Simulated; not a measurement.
**Single-point calculation of MnSe**

- system: MnSe (Fm-3m, 2 atoms in the cell)
- method: DFT PBE+U, scalar-relativistic, plane waves, PAW, Ueff = 3.9 eV on Mn d, spin-polarised

The structure derives from an entry of the Crystallography Open Database. Figures and captions count atoms from 1; the log counts them from 0 in places.

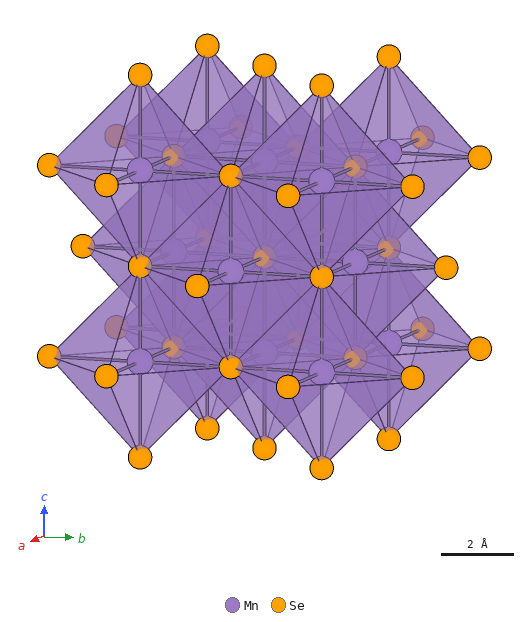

The structure (polyhedral view of the cell 4 times as large as that of the calculation, set on its symmetry axes, seen slightly off an axis; polyhedra are completed across the faces of the cell).

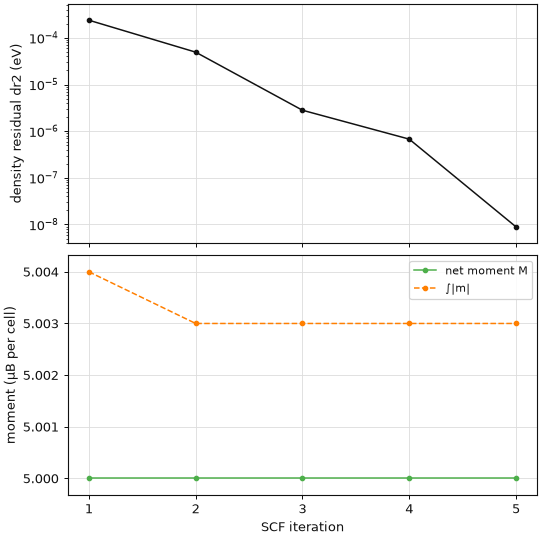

Convergence of the self-consistent field: density residual dr2 and magnetic moment against the SCF iteration. The residual falls at every step. The net moment stays at 5.0 μB per cell.

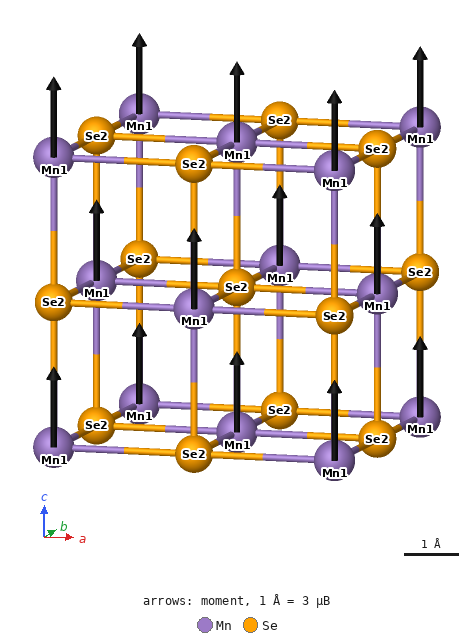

Magnetic moments of the sites as black arrows (ball-and-stick view of the cell 4 times as large as that of the calculation, set on its symmetry axes, seen slightly off an axis; atoms are numbered from 1 in the order of the input); small moments hardly show. The run is collinear, so the axis drawn is arbitrary. Site moments: Mn1 (4.56 μB); Se2 (0.09 μB). They are counted near the atoms and needn't add up to the moment of the cell.

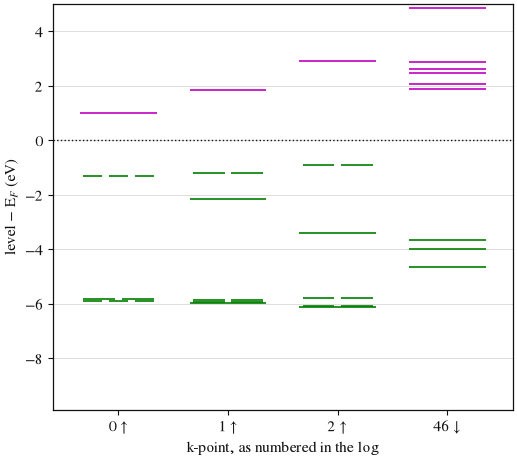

Kohn–Sham levels near the Fermi level (dotted) at the few k-points that the log prints; levels within 0.02 eV of each other stand side by side. Among these points the highest filled and lowest empty levels are 1.91 eV apart; the gap on the full mesh, 0.19 eV, has an edge at a point that isn't printed.

The input and output of the run follow.

## Input file
```yaml
crystal:
  lattice:
    - [0.0, 2.72, 2.72]
    - [2.72, 0.0, 2.72]
    - [2.72, 2.72, 0.0]
  atoms:
    - { symbol: Mn, position: [0.0, 0.0, 0.0], spin: 5.0 }
    - { symbol: Se, position: [0.5, 0.5, 0.5] }
basis:
  ecutwfc: 420
  ecutrho_ratio: 4
kpoints:
  mp_grid: { grid: [10, 10, 10] }
hamiltonian:
  xc: pbe
  hubbard: { sites: [{ species: Mn, l: d, u_eff: 3.9 }] }
scf:
  occupations: { method: gaussian, width: 0.05 }
  lower_state_search: "off"
output:
  forces: true
  stress: true
  eigenvalues: true
  populations: true
  hubbard: { sites: [{ species: Mn, l: d }] }
magnetization:
  spin_polarized: true
checkpoint:
  read: start.run
  write: ck
  compress: false
  write_wavefunctions: false
  write_every: 100000
```

Launch command:
```bash
dft run input.yaml --threads 8 --pin off --max-ram 22528MiB --backend cpu --events-out ev --progress --plain --runs-dir out
```

## Log
```
Mn: projections on atomic orbitals take those of the free atom [Ne] 3s2 3p6 3d5 4s2, of charge +0.00 (hamiltonian.pseudopotentials.projection_atoms); the dataset's partial waves leave at most 9.0e-7 of an orbital's norm unspanned inside its sphere
Se: projections on atomic orbitals take those of the free atom [Ar] 3d10 4s2 4p4, of charge +0.00 (hamiltonian.pseudopotentials.projection_atoms); the dataset's partial waves leave at most 2.3e-6 of an orbital's norm unspanned inside its sphere
Engine: dft, x86_64-unknown-linux-gnu
Pseudopotentials: kind: paw
Pseudopotential: Mn, paw, valence charge 15, recommended cutoff 420 eV (normal), Mn.paw
Pseudopotential: Se, paw, valence charge 16, recommended cutoff 420 eV (normal), Se.paw
Functional definition: PBE
  parameter kappa = 0.804
  parameter beta = 0.06672455060314922
  exchange = pbe_x(kappa = kappa, mu = beta*pi^2/3)
  correlation = pbe_c(beta = beta)
Crystal: 2 atoms, lattice volume = 40.247 Å³
Basis set: ecut = 420 eV, 749 PW (Γ), exchange–correlation on 54×54×54 points (8 copies of the dense FFT grid, shifted against one another)
Bands: 22, of which v1, the nominal top of the filled ones, is band 16 counted from 1 (15 counted from 0)
Symmetry: 48 space group operations
Space group: Fm-3m (ITA 225), of the structure as read, at distance tolerance 3.4e-5 Å
Magnetic group: BNS 225.116 (UNI 1618), of the structure as read, at distance tolerance 3.4e-5 Å
k-points: 47 of 1000
Non-local potential: Mn, projectors of the file, l = 0: 3, l = 1: 2, l = 2: 3, l = 3: 1
Non-local potential: Se, projectors of the file, l = 0: 2, l = 1: 2, l = 2: 3, l = 3: 1
PAW form: soft (Blöchl's): semilocal exchange-correlation on the pseudo side does not see the compensation charge
PAW one-centre angular grid: Mn, 590 points (default); XC on 64 Gauss nodes
PAW one-centre angular grid: Se, 590 points (default); XC on 64 Gauss nodes
Initial density: read from a saved state, or passed on in memory by an earlier SCF of this step, an earlier step, the calling program or the single point that the run made first
Stability of the state it starts from, as read at its close in the collinear treatment: not read negative (Ritz values of 1 − χ₀K, real part plus size of imaginary part, from 0.94 to 0.99, by its mixing steps under the symmetry group of the SCF that read it); its run was given moments
Starting moments: Σ|m| = 5 μB on 1 of 2 sites; this step starts from the density that it was given
Initial wavefunctions: pseudopotential atomic-orbital guess
Functional: x = pbe(κ = 0.804, μ = 0.2195149727645171), c = pbe(β = 0.06672455060314922)
iter 1 solved again at ethr=7.09e-7 eV; its pass at ethr=3.10e-3 eV (dr2=2.20e-4 eV) is discarded
SCF iter   1: F=—  HF=-9367.842018 eV  |F-HF|=—  |Δ(HF+E_count)|=         —  Δρ=5.04e-4 (↑5.04e-4 ↓1.27e-4)  dr2=2.39e-4  dr2_m=1.38e-5  M=5.000 μB ∫|m|=5.004 μB  β_m=0.30  ethr=7.09e-7  ⟨swp⟩=2.3  Hψ=13309  notcnv=0
preconditioner: auto → none  [insulator: Δε(μ)=0.189 eV  Ē_g=10.657 eV  σ=0.050 eV  W_gap=0.99  n_scr=14 (ndim 8)  ℏωp=21.1 eV  f_vac=0.000  D(μ)=0.00/eV (n_scr^D=0)  ε∞_Penn≈4.9]
SCF iter   2: F=—  HF=-9367.841975 eV  |F-HF|=—  |Δ(HF+E_count)|=   4.31e-5  Δρ=3.09e-4 (↑3.09e-4 ↓8.24e-5)  dr2=4.94e-5  dr2_m=8.53e-6  M=5.000 μB ∫|m|=5.003 μB  β_m=0.42  ethr=7.09e-7  ⟨swp⟩=1.9  Hψ=2267  notcnv=0
SCF iter   3: F=—  HF=-9367.841976 eV  |F-HF|=—  |Δ(HF+E_count)|=   2.83e-7  Δρ=1.15e-4 (↑1.15e-4 ↓6.90e-5)  dr2=2.81e-6  dr2_m=2.46e-6  M=5.000 μB ∫|m|=5.003 μB  β_m=0.47  ethr=1.59e-7  ⟨swp⟩=2.0  Hψ=2641  notcnv=0
SCF iter   4: F=—  HF=-9367.841980 eV  |F-HF|=—  |Δ(HF+E_count)|=   4.57e-6  Δρ=5.38e-5 (↑4.65e-5 ↓5.38e-5)  dr2=6.75e-7  dr2_m=7.28e-7  M=5.000 μB ∫|m|=5.003 μB  β_m=0.57  ethr=9.05e-9  ⟨swp⟩=2.2  Hψ=2832  notcnv=0
SCF iter   5: F=-9367.841982 eV  HF=-9367.841982 eV  |F-HF|=4.78e-8  |Δ(HF+E_count)|=   1.71e-6  Δρ=1.10e-5 (↑9.73e-6 ↓1.10e-5)  dr2=8.89e-9  dr2_m=3.73e-8  M=5.000 μB ∫|m|=5.003 μB  ethr=3.23e-10  ⟨swp⟩=3.3  Hψ=8223  notcnv=0
SCF 1 converged in 5 iterations: F = -9367.841982 eV  dr2 = 8.89e-9
  greatest PAW one-centre occupation: 1.003 electrons in one spin orbital (limit 2), on the Mn atom at site 0 (counted from 0), in its partial waves of l = 1
SCF converged after 5 iterations
Magnetization: 5.0000 μB (18.0000 up, 13.0000 down)
Absolute magnetization: 5.0002 μB (∫|ρ↑−ρ↓|, with the PAW one-centre terms)
Spin contamination: 0.0143 ħ² per cell (⟨S²⟩ above its minimum at these occupations)
Per-site moments (μB) at R_I (Å): [(4.5606486932250805, 1.122), (0.0867748935844222, 1.122)]
Free energy (F): -9367.841982 eV
Harris-Foulkes:  -9367.841982 eV  (|F-HF|=4.78e-8)
Internal energy: -9367.841978 eV  (E = F + TS)
E sigma→0 (E₀):  -9367.841980 eV
Entropy (-TS):   -0.000004 eV (-0.002 meV/atom)
Fermi energy:    11.189625 eV
--- Per-component energies (eV) ---
  E_band       = -657.276316
  E_kinetic    = 417.090710
  E_local      = -4403.427836  (includes V_loc(G=0)·N_el)
  E_nonlocal   = -343.022145
  E_hartree    = 2005.403296
  E_xc         = -215.438778
  E_vxc        = -240.376844  (∫ρ·V_xc dr)
  E_hubbard    = 0.532490  (on-site DFT+U / exact-exchange correction)
  E_vhub       = -9.186807  (the Hubbard potential's part of the band-sum identity)
  E_paw        = -3217.963020  (= ΣΔE_a)
  E_vpaw       = -89.153753  (= ΣTr[D̂ρ^β])
  E_aug_tail   = -0.000600  (compensation charges beyond the density's cutoff)
  E_ewald      = -3611.016093
  E_smearing   = -0.000004  (= −TS)
  E_closure    = -0.000000  (closes the sum)
  Σ components = -9367.841982   (vs F -9367.841982, Δ=0.00e0)
--- Forces (eV/Å), atoms counted from 1 ---
  atom   1  Mn    -0.00000000    -0.00000000    -0.00000000
  atom   2  Se    -0.00000000     0.00000000    -0.00000000
  max |Σ_I F_I| component: 4.73e-30 eV/Å
--- Stress (GPa, compression-positive) ---
        4.970148      -0.000000      -0.000000
        0.000000       4.970148      -0.000000
       -0.000000      -0.000000       4.970148
  P = ⅓ Tr σ = 4.9701 GPa (49.701 kbar)
--- Band table (eV; the first three rows and the last of 94) ---
  k-point 0 ↑: bands = ["-71.5016", "-40.2400", "-40.2400", "-40.2400", "-36.2988", "-36.2988", "-36.2921", "-36.2921", "-36.2921", "-3.1567", "5.2832", "5.2832", "5.2832", "5.3837", "5.3837", "9.9024", "9.9024", "9.9024", "12.2109", "19.4019", "19.4019", "19.4019"]
  k-point 1 ↑: bands = ["-71.5016", "-40.2404", "-40.2401", "-40.2401", "-36.2987", "-36.2987", "-36.2921", "-36.2920", "-36.2920", "-3.0641", "5.2412", "5.2735", "5.2735", "5.3503", "5.3503", "9.0535", "10.0130", "10.0130", "13.0531", "18.4652", "19.2929", "19.2929"]
  k-point 2 ↑: bands = ["-71.5015", "-40.2415", "-40.2404", "-40.2404", "-36.2985", "-36.2985", "-36.2920", "-36.2919", "-36.2919", "-2.8035", "5.0704", "5.1087", "5.1087", "5.4177", "5.4177", "7.8106", "10.2980", "10.2980", "14.0907", "17.7688", "18.3110", "18.3110"]
  k-point 46 ↓: bands = ["-66.5400", "-36.2808", "-36.2795", "-36.2740", "-36.2738", "-36.2734", "-35.3729", "-35.3719", "-35.3693", "-1.5045", "6.5297", "7.2040", "7.5426", "13.0785", "13.2605", "13.6478", "13.8213", "14.0809", "16.0555", "18.5055", "19.0323", "19.7034"]
Occupation matrices written to [file]
--- Löwdin populations: 2 sites ---
  site symbol       q [e]    m [muB]
     0     Mn     13.8470     4.7863
     1     Se     17.0131     0.1639
  spilling = 0.004512 (of n_electrons = 31.000000)
--- Occupation matrices: 1 shell (run DFT+U table (all-electron-ortho-atomic); ε = 3.42e-3) ---
  Mn0 d_3D: site group Oh (m-3m)
  Mn0 d_3D up     Tr n = 4.9804  λ = 0.993 0.993 0.998 0.998 0.998  [2× z2 0.50 (Eg 1.00) Eg(1.00) | 3× xz 0.33 (T2g 1.00) T2g(1.00)]
  Mn0 d_3D dn     Tr n = 0.2770  λ = 0.023 0.023 0.023 0.105 0.105  [3× xz 0.33 (T2g 1.00) T2g(1.00) | 2× z2 0.50 (Eg 1.00) Eg(1.00)]
  Tr n, λ and their labels are of the run-group-symmetrised matrices; stabiliser: 48 of 96 elements of G0×{1,Θ} (closed), max defect 2.5e-15 at τ = 7.2e-4
```

## Key numbers

```csv
quantity,value
outcome,converged
space group (tolerance 0.01 Å),Fm-3m (225)
electrons treated,31
free energy,−9367.8420 eV
Fermi energy,11.190 eV
gap on the k-point mesh,0.19 eV
net moment of the cell,5.00 μB
integrated absolute moment,5.00 μB
pressure,4.97 GPa
largest force (length of the vector),under 0.001 eV/Å
hardware,"8 threads of Intel Xeon @ 2.70GHz, 189 GiB of memory available, shared host"
wall time,2.1 s (CPU time 9 s)
peak memory,0.46 GiB
```

## Remarks

Warnings of the run: the state was not tested for a lower one.
